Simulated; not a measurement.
# AlH3 (singlet): one geometry, many settings at scale of all distances = 2.012

Aim: run AlH3 (singlet) at one geometry under a spread of methods and options, and see what each costs and gives.

Computed with an electronic-structure code, Gaussian basis. Level: the settings change from run to run.

20 further runs of the same task are left out: 10 for a known fault of the program, 8 that didn't finish, 2 set aside as unsound or not needed.

## 1. What is computed

The geometry derives from a PBE0/def2-TZVP stationary point (not a proven minimum). All distances are scaled together.

4 atoms, charge 0, spin multiplicity 1.

Atoms are counted from 1 here; the program's logs count them from 0.

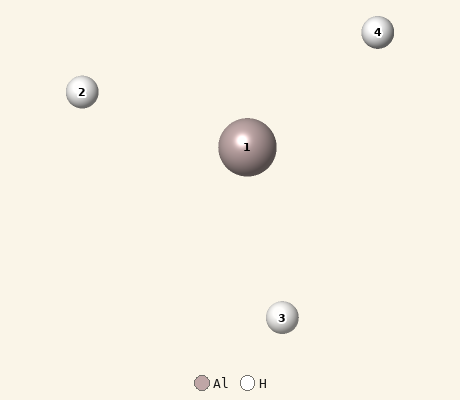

The structure; aluminium light grey, hydrogen white; atoms are numbered from 1 in the order of the file.

## 2. CISD/cc-pVDZ

in.yaml reads:

```yaml
crystal:
  periodic: [false, false, false]
  atoms:
    - {symbol: Al, position_ang: [0.000000, 0.000000, 0.000000]}
    - {symbol: H, position_ang: [3.190581, 0.030283, -0.000167]}
    - {symbol: H, position_ang: [-1.621517, 2.747977, -0.005613]}
    - {symbol: H, position_ang: [-1.569065, -2.778260, 0.005780]}
basis:
  gaussian: {orbitals: cc-pVDZ}
correlation: {active_space: {ras: {orbitals: [3, 0, 25], electrons: 6, max_holes: 2, max_particles: 2}, fixed_orbitals: true}}
accuracy: high
```

Command:

```
dft run in.yaml --threads 1 --pin off --events-out ev --progress --plain --max-ram 2393MiB
```

Output:

```text
Functional definition: HF
  name "HF"
  cite "Fock, Z. Phys. 61, 126 (1930) doi:10.1007/BF01340294"
  parent pbe
  exchange = exact_x
  correlation = 0
612 factors; integrals over basis functions are off by at most 2.4e-9 eV
mean field evaluation 1: about -6616.9388 eV, gradient 7.1e0 eV
mean field evaluation 2: about -6616.9389 eV, gradient 7.1e0 eV
mean field evaluation 4: about -6617.6028 eV, gradient 1.1e0 eV
mean field evaluation 8: about -6617.6388 eV, gradient 1.3e-3 eV
mean field evaluation 16: about -6615.8874 eV, gradient 1.4e-2 eV
mean field evaluation 32: about -6604.6136 eV, gradient 1.5e-5 eV
mean field evaluation 64: about -6615.8842 eV, gradient 2.7e-1 eV
mean field -6617.63884281 eV, -243.1937418765 hartree, gradient 2.4e-8 eV, S^2 0.000000; 7 other end points of the search recorded, 0 dependent functions left out
reference -6617.63884281 eV, -243.1937418765 hartree; 8, 8 occupied and 25, 25 virtual orbitals, 612 factors
state -6622.97352198 eV, -243.3897877202 hartree
Total energy: -6622.97352198 eV, -243.3897877202 hartree
```

Wall time 0.87 s (1 thread of Arm Neoverse V1, shared host).

From the report: 2,272 determinants.

## 3. MRCISD+Q(relaxed)(6,6)/def2-mTZVP

Edit in.yaml of step 2 so:

```diff
@@ -8,4 +8,4 @@
 basis:
-  gaussian: {orbitals: cc-pVDZ}
-correlation: {active_space: {ras: {orbitals: [3, 0, 25], electrons: 6, max_holes: 2, max_particles: 2}, fixed_orbitals: true}}
+  gaussian: {orbitals: def2-mTZVP}
+correlation: {method: fic_mrcisd_q_relaxed, electrons: outside_noble_gas, active_space: {window: {electrons: 6, orbitals: 6}}}
 accuracy: high
```

Same command.

Output:

```text
Functional definition: HF
  name "HF"
  cite "Fock, Z. Phys. 61, 126 (1930) doi:10.1007/BF01340294"
  parent pbe
  exchange = exact_x
  correlation = 0
527 factors; integrals over basis functions are off by at most 3.2e-9 eV
mean field evaluation 1: about -6617.0501 eV, gradient 6.7e0 eV
mean field evaluation 2: about -6617.0503 eV, gradient 6.7e0 eV
mean field evaluation 4: about -6617.6205 eV, gradient 9.3e-1 eV
mean field evaluation 8: about -6617.6475 eV, gradient 2.1e-5 eV
mean field evaluation 16: about -6616.0142 eV, gradient 3.0e-2 eV
mean field evaluation 32: about -6604.7632 eV, gradient 3.9e-6 eV
mean field evaluation 64: about -6613.9344 eV, gradient 1.0e1 eV
mean field -6617.64751250 eV, -243.1940604818 hartree, gradient 8.1e-8 eV, S^2 0.000000; 7 other end points of the search recorded, 0 dependent functions left out; unrestricted orbitals would lower it
reference -6617.64751250 eV, -243.1940604818 hartree; 8, 8 occupied and 23, 23 virtual orbitals, 527 factors
state -6623.53752428 eV, -243.4105144223 hartree
contracted CI cycle   1: correlation -0.00000000 eV, -0.0000000000 hartree, residual 5.08e0 eV
contracted CI cycle   2: correlation -0.75495625 eV, -0.0277441305 hartree, residual 1.64e0 eV
contracted CI cycle   3: correlation -0.83691755 eV, -0.0307561527 hartree, residual 8.15e-1 eV
contracted CI cycle   4: correlation -0.85584779 eV, -0.0314518261 hartree, residual 3.79e-1 eV
contracted CI cycle   5: correlation -0.85988336 eV, -0.0316001307 hartree, residual 1.68e-1 eV
contracted CI cycle   6: correlation -0.86068359 eV, -0.0316295385 hartree, residual 9.24e-2 eV
contracted CI cycle   7: correlation -0.86097685 eV, -0.0316403157 hartree, residual 6.05e-2 eV
contracted CI cycle   8: correlation -0.86112738 eV, -0.0316458474 hartree, residual 4.49e-2 eV
contracted CI cycle   9: correlation -0.86118398 eV, -0.0316479274 hartree, residual 2.39e-2 eV
contracted CI cycle  10: correlation -0.86119787 eV, -0.0316484381 hartree, residual 1.07e-2 eV
contracted CI cycle  11: correlation -0.86120024 eV, -0.0316485251 hartree, residual 4.08e-3 eV
contracted CI cycle  12: correlation -0.86120063 eV, -0.0316485395 hartree, residual 1.82e-3 eV
contracted CI cycle  13: correlation -0.86120072 eV, -0.0316485426 hartree, residual 8.63e-4 eV
contracted CI cycle  14: correlation -0.86120074 eV, -0.0316485433 hartree, residual 4.06e-4 eV
contracted CI cycle  15: correlation -0.86120074 eV, -0.0316485434 hartree, residual 1.80e-4 eV
contracted CI cycle  16: correlation -0.86120074 eV, -0.0316485435 hartree, residual 7.48e-5 eV
contracted CI cycle  17: correlation -0.86120074 eV, -0.0316485435 hartree, residual 3.17e-5 eV
contracted CI cycle  18: correlation -0.86120074 eV, -0.0316485435 hartree, residual 1.69e-5 eV
state -6623.53752428 eV, -243.4105144223 hartree; corrected -6624.43337501 eV, -243.4434363293 hartree
Total energy: -6624.43337501 eV, -243.4434363293 hartree
```

Run time: 2.7 s. Hardware: 1 thread of Arm Neoverse V1, shared host.

From the report: 208 determinants; active occupations 1.95, 1.41, 1.41, 0.79, 0.22, 0.22.

## 4. CISD/cc-pVDZ

in.yaml reads:

```yaml
crystal:
  periodic: [false, false, false]
  atoms:
    - {symbol: Al, position_ang: [0.000000, 0.000000, 0.000000]}
    - {symbol: H, position_ang: [3.190581, 0.030283, -0.000167]}
    - {symbol: H, position_ang: [-1.621517, 2.747977, -0.005613]}
    - {symbol: H, position_ang: [-1.569065, -2.778260, 0.005780]}
basis:
  gaussian: {orbitals: cc-pVDZ, point_charges: [{charge: -0.50, position_ang: [6.041, -0.404, -0.415]}]}
correlation: {active_space: {ras: {orbitals: [8, 0, 25], electrons: 16, max_holes: 2, max_particles: 2}, fixed_orbitals: true}}
scf: {lower_state_search: light}
```

Same command.

Output:

```text
Functional definition: HF
  name "HF"
  cite "Fock, Z. Phys. 61, 126 (1930) doi:10.1007/BF01340294"
  parent pbe
  exchange = exact_x
  correlation = 0
308 factors; integrals over basis functions are off by at most 4.8e-4 eV
mean field evaluation 1: about -6612.8317 eV, gradient 1.7e1 eV
mean field evaluation 2: about -6612.8325 eV, gradient 1.7e1 eV
mean field evaluation 4: about -6617.2339 eV, gradient 6.0e0 eV
mean field evaluation 8: about -6617.6954 eV, gradient 2.4e-1 eV
mean field evaluation 16: about -6615.7269 eV, gradient 5.1e-5 eV
mean field -6617.69615990 eV, -243.1958482406 hartree, gradient 2.1e-6 eV, S^2 0.000000; 3 other end points of the search recorded, 0 dependent functions left out
reference -6617.69615990 eV, -243.1958482406 hartree; 8, 8 occupied and 25, 25 virtual orbitals, 308 factors
state -6623.08409898 eV, -243.3938513499 hartree
Total energy: -6623.08409898 eV, -243.3938513499 hartree
```

It took 1.1 s on 1 thread of Arm Neoverse V1, shared host.

From the report: 57,201 determinants.

## 5. CCSDT on RHF/def2-SVP

in.yaml reads:

```yaml
crystal:
  periodic: [false, false, false]
  atoms:
    - {symbol: Al, position_ang: [0.000000, 0.000000, 0.000000]}
    - {symbol: H, position_ang: [3.190581, 0.030283, -0.000167]}
    - {symbol: H, position_ang: [-1.621517, 2.747977, -0.005613]}
    - {symbol: H, position_ang: [-1.569065, -2.778260, 0.005780]}
basis:
  gaussian: {orbitals: def2-SVP}
magnetization: {spin_polarized: false}
correlation: {method: ccsdt, electrons: valence}
scf: {lower_state_search: off}
output: {forces: true}
```

Launched as before.

Output:

```text
Functional definition: HF
  name "HF"
  cite "Fock, Z. Phys. 61, 126 (1930) doi:10.1007/BF01340294"
  parent pbe
  exchange = exact_x
  correlation = 0
these checks for a lower state are left out or cut short: starts, cluster_reference, orbital_swaps, neighbouring_geometries, increment
486 factors; integrals over basis functions are off by at most 2.2e-7 eV
mean field evaluation 1: about -6614.5937 eV, gradient 7.2e0 eV
mean field evaluation 2: about -6614.5938 eV, gradient 7.2e0 eV
mean field evaluation 4: about -6615.2922 eV, gradient 1.0e0 eV
mean field evaluation 8: about -6615.3267 eV, gradient 6.9e-6 eV
mean field -6615.32669285 eV, -243.1087719327 hartree, gradient 2.0e-6 eV, S^2 0.000000; 0 other end points of the search recorded, 0 dependent functions left out; unrestricted orbitals would lower it
5 core orbitals not correlated: weight in the atoms' cores, before any rotation towards them, 1.000 or more for the frozen orbitals, at most 0.000 for the correlated occupied ones
reference -6615.32669285 eV, -243.1087719327 hartree; 3, 3 occupied and 25, 25 virtual orbitals, 486 factors
second order -4.18516862 eV of doubles, -0.00000000 eV of singles
cycle   1  -4.11727614 eV  change    -1.3e0 eV  update   2.1e-1
cycle   2  -4.95694710 eV  change   -8.4e-1 eV  update   1.6e-1
cycle   3  -5.51236900 eV  change   -5.6e-1 eV  update   1.2e-1
cycle   4  -5.88814148 eV  change   -3.8e-1 eV  update   9.1e-2
cycle   5  -6.14501861 eV  change   -2.6e-1 eV  update   6.9e-2
cycle   6  -6.32413345 eV  change   -1.8e-1 eV  update   5.4e-2
cycle   7  -6.81094150 eV  change   -4.9e-1 eV  update   4.3e-2
cycle   8  -6.77293091 eV  change    3.8e-2 eV  update   1.4e-2
cycle   9  -6.83900843 eV  change   -6.6e-2 eV  update   9.1e-3
cycle  10  -6.85981627 eV  change   -2.1e-2 eV  update   4.2e-3
cycle  11  -6.85307507 eV  change    6.7e-3 eV  update   2.0e-3
cycle  12  -6.85109225 eV  change    2.0e-3 eV  update   1.4e-3
cycle  13  -6.85661301 eV  change   -5.5e-3 eV  update   1.3e-3
cycle  14  -6.86015755 eV  change   -3.5e-3 eV  update   7.4e-4
cycle  15  -6.86353431 eV  change   -3.4e-3 eV  update   3.3e-4
cycle  16  -6.86312555 eV  change    4.1e-4 eV  update   8.0e-5
cycle  17  -6.86309073 eV  change    3.5e-5 eV  update   3.1e-5
cycle  18  -6.86303613 eV  change    5.5e-5 eV  update   1.6e-5
cycle  19  -6.86305028 eV  change   -1.4e-5 eV  update   6.1e-6
cycle  20  -6.86305298 eV  change   -2.7e-6 eV  update   3.0e-6
cycle  21  -6.86305193 eV  change    1.1e-6 eV  update   1.4e-6
cycle  22  -6.86305096 eV  change    9.7e-7 eV  update   5.2e-7
cycle  23  -6.86305090 eV  change    5.9e-8 eV  update   2.7e-7
cycle  24  -6.86305074 eV  change    1.5e-7 eV  update   1.8e-7
cycle  25  -6.86305059 eV  change    1.5e-7 eV  update   1.0e-7
WARN: these amplitudes may be one of several solutions (largest doubles amplitude 0.50, level shift 3.83 eV)
the calculation of the forces begins
Total energy: -6622.18974344 eV, -243.3609843901 hartree
Atom 0 at     0.000000     0.000000     0.000000 Å, force     0.000002     0.000000    -0.000000 eV/Å
Atom 1 at     3.190581     0.030283    -0.000167 Å, force    -0.543094    -0.005155     0.000028 eV/Å
Atom 2 at    -1.621517     2.747977    -0.005613 Å, force     0.276010    -0.467753     0.000955 eV/Å
Atom 3 at    -1.569065    -2.778260     0.005780 Å, force     0.267082     0.472908    -0.000984 eV/Å
Dipole moment:    -0.000001    -0.000000     0.000000 e Å
Checks for a lower state left out: starts, cluster_reference, orbital_swaps, neighbouring_geometries, increment
```

Wall time 3.1 s (1 thread of Arm Neoverse V1, shared host).

From the report: correlation -6.8631 eV; T1 0.080; largest double amplitude 0.50. The report flags that the cluster equations may have other roots.

## 6. MP2 on UHF/def2-mTZVP

Edit in.yaml of step 5 so:

```diff
@@ -8,6 +8,4 @@
 basis:
-  gaussian: {orbitals: def2-SVP}
-magnetization: {spin_polarized: false}
-correlation: {method: ccsdt, electrons: valence}
-scf: {lower_state_search: off}
-output: {forces: true}
+  gaussian: {orbitals: def2-mTZVP}
+magnetization: {spin_polarized: true, initial_magnetization: 0}
+correlation: {method: mp2, electrons: all}
```

Launched as before.

Output:

```text
Functional definition: HF
  name "HF"
  cite "Fock, Z. Phys. 61, 126 (1930) doi:10.1007/BF01340294"
  parent pbe
  exchange = exact_x
  correlation = 0
303 factors; integrals over basis functions are off by at most 2.1e-4 eV
mean field evaluation 1: about -6617.0501 eV, gradient 4.7e0 eV
mean field evaluation 2: about -6617.0503 eV, gradient 4.7e0 eV
mean field evaluation 4: about -6617.6205 eV, gradient 6.6e-1 eV
mean field evaluation 8: about -6617.6475 eV, gradient 4.3e-5 eV
mean field evaluation 16: about -6617.6489 eV, gradient 6.9e-1 eV
mean field evaluation 32: about -6622.6846 eV, gradient 2.4e-2 eV
mean field evaluation 64: about -6622.6840 eV, gradient 1.1e-3 eV
mean field evaluation 96: about -6620.9693 eV, gradient 6.4e0 eV
mean field evaluation 128: about -6622.2239 eV, gradient 1.2e0 eV
mean field evaluation 160: about -6622.4233 eV, gradient 3.3e-1 eV
mean field evaluation 192: about -6622.6840 eV, gradient 2.1e-4 eV
mean field evaluation 224: about -6620.4832 eV, gradient 4.4e0 eV
mean field evaluation 256: about -6622.4013 eV, gradient 1.7e-1 eV
mean field evaluation 288: about -6617.6475 eV, gradient 3.2e-4 eV
mean field -6622.68399428 eV, -243.3791477733 hartree, gradient 6.0e-6 eV, S^2 1.792819; 29 other end points of the search recorded, 0 dependent functions left out
reference -6622.68399428 eV, -243.3791477733 hartree; 8, 8 occupied and 23, 23 virtual orbitals, 303 factors
second order -2.79188116 eV of doubles, -0.00000000 eV of singles
Total energy: -6625.47587543 eV, -243.4817475133 hartree
```

Run time: 0.9 s. Hardware: 1 thread of Arm Neoverse V1, shared host.

From the report: ⟨S²⟩ of the determinant 1.793 (pure singlet: 0.00). The determinant is far from a pure spin state, so its energy mixes those of several spin states (harmless only where they are near-degenerate, as at dissociation).

## 7. CCSD on RHF/pcseg-2

Edit in.yaml of step 6 so:

```diff
@@ -8,4 +8,4 @@
 basis:
-  gaussian: {orbitals: def2-mTZVP}
-magnetization: {spin_polarized: true, initial_magnetization: 0}
-correlation: {method: mp2, electrons: all}
+  gaussian: {orbitals: pcseg-2}
+magnetization: {spin_polarized: false}
+correlation: {method: ccsd, electrons: outside_noble_gas, diis_vectors: 4}
```

Same command.

Output:

```text
Functional definition: HF
  name "HF"
  cite "Fock, Z. Phys. 61, 126 (1930) doi:10.1007/BF01340294"
  parent pbe
  exchange = exact_x
  correlation = 0
423 factors; integrals over basis functions are off by at most 9.8e-4 eV
mean field evaluation 1: about -6617.1137 eV, gradient 6.8e0 eV
mean field evaluation 2: about -6617.1131 eV, gradient 6.8e0 eV
mean field evaluation 4: about -6617.6505 eV, gradient 9.3e-1 eV
mean field evaluation 8: about -6617.6758 eV, gradient 4.3e-2 eV
mean field evaluation 16: about -6617.6764 eV, gradient 4.1e-1 eV
mean field evaluation 32: about -6600.9983 eV, gradient 1.7e1 eV
mean field evaluation 64: about -6616.0389 eV, gradient 2.7e-1 eV
mean field evaluation 96: about -6616.0415 eV, gradient 1.3e-2 eV
mean field evaluation 128: about -6603.5563 eV, gradient 1.1e0 eV
mean field evaluation 160: about -6603.5443 eV, gradient 2.9e-2 eV
mean field evaluation 192: about -6607.2975 eV, gradient 4.8e-3 eV
mean field evaluation 224: about -6606.7308 eV, gradient 1.1e1 eV
mean field evaluation 256: about -6616.0317 eV, gradient 1.4e-4 eV
mean field -6617.67585412 eV, -243.1951020171 hartree, gradient 7.4e-6 eV, S^2 0.000000; 10 other end points of the search recorded, 0 dependent functions left out; unrestricted orbitals would lower it
determinant -6617.67585412 eV, -243.1951020171 hartree, with singles and doubles -6623.77591228 eV, -243.4192750196 hartree
determinant -6616.04155030 eV, -243.1350424594 hartree, with singles and doubles -6622.32297066 eV, -243.3658803999 hartree
determinant -6616.03167792 eV, -243.1346796562 hartree, with singles and doubles -6622.18684334 eV, -243.3608778134 hartree
determinant -6615.00863663 eV, -243.0970835822 hartree, with singles and doubles -6622.62570172 eV, -243.3770055612 hartree
determinant -6604.90495225 eV, -242.7257800299 hartree, with no singles and doubles
mean field evaluation 288: about -6617.6759 eV, gradient 2.8e-4 eV
mean field evaluation 320: about -6622.2461 eV, gradient 3.6e0 eV
mean field evaluation 352: about -6617.6758 eV, gradient 3.3e-2 eV
mean field evaluation 384: about -6622.2402 eV, gradient 2.3e0 eV
mean field evaluation 416: about -6622.3780 eV, gradient 3.6e-1 eV
mean field evaluation 448: about -6621.6430 eV, gradient 3.9e0 eV
unrestricted determinant -6622.64309309 eV, -243.3776446823 hartree, S^2 1.7977
5 core orbitals not correlated: weight in the atoms' cores, before any rotation towards them, 1.000 or more for the frozen orbitals, at most 0.000 for the correlated occupied ones
reference -6617.67585412 eV, -243.1951020171 hartree; 3, 3 occupied and 68, 68 virtual orbitals, 423 factors
second order -4.46769574 eV of doubles, -0.00000000 eV of singles
cycle   1  -4.32483708 eV  change    -1.2e0 eV  update   2.0e-1
cycle   2  -5.03677598 eV  change   -7.1e-1 eV  update   1.4e-1
cycle   3  -5.44467504 eV  change   -4.1e-1 eV  update   9.1e-2
cycle   4  -5.68942159 eV  change   -2.4e-1 eV  update   5.9e-2
cycle   5  -6.10005739 eV  change   -4.1e-1 eV  update   3.9e-2
cycle   6  -6.06855502 eV  change    3.2e-2 eV  update   6.5e-3
cycle   7  -6.08876420 eV  change   -2.0e-2 eV  update   3.7e-3
cycle   8  -6.09723054 eV  change   -8.5e-3 eV  update   1.7e-3
cycle   9  -6.09435813 eV  change    2.9e-3 eV  update   7.1e-4
cycle  10  -6.09388324 eV  change    4.7e-4 eV  update   3.6e-4
cycle  11  -6.09387286 eV  change    1.0e-5 eV  update   2.1e-4
cycle  12  -6.09389945 eV  change   -2.7e-5 eV  update   8.3e-5
cycle  13  -6.09376685 eV  change    1.3e-4 eV  update   4.4e-5
cycle  14  -6.09375386 eV  change    1.3e-5 eV  update   8.4e-6
cycle  15  -6.09375566 eV  change   -1.8e-6 eV  update   3.8e-6
cycle  16  -6.09375857 eV  change   -2.9e-6 eV  update   1.5e-6
cycle  17  -6.09375717 eV  change    1.4e-6 eV  update   6.9e-7
WARN: the results are in doubt because among natural orbitals full CI differs from the method by -0.615 eV
Total energy: -6623.76961129 eV, -243.4190434626 hartree
In doubt: among natural orbitals full CI differs from the method by -0.615 eV
```

Wall time 6 s (1 thread of Arm Neoverse V1, shared host).

From the report: correlation -6.0938 eV; T1 0.073; largest double amplitude 0.42. The program marks this result as in doubt; its last lines say why.

(Part 1 of 2 ends here.)
